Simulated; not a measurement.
# Mo: electron bands

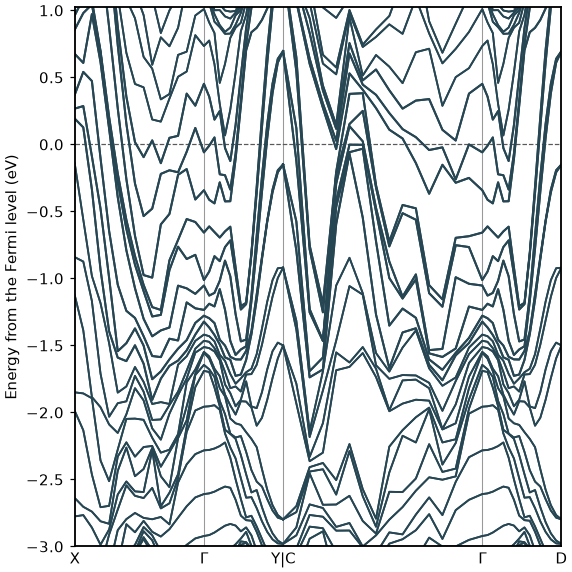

A slab with the composition Mo, 20.0 Å thick, with a = 2.725 Å and b = 4.450 Å in the plane at 144.7°. These bands were computed with PBE and spin–orbit coupling (a plane-wave cutoff of 420 eV and 24 × 24 × 1 k-points). Zero is the Fermi level.

Nine bands cross the Fermi level on these lines, each for both spins, so there is no gap. The lowest of them runs from −1.91 eV between Γ and X (about 40 % of the way from Γ) to 0.19 eV at X. Another, higher up, runs from −1.75 eV between Γ and X (about 40 % of the way from Γ) to 0.29 eV between X and Γ (about 7 % of the way from X).

Run time: 21 min on 4 threads of Arm Neoverse V2, shared host (SCF and bands, PBE, spin-orbit, Mo, 10 atoms, k-mesh 24×24×1, cutoff 420 eV).
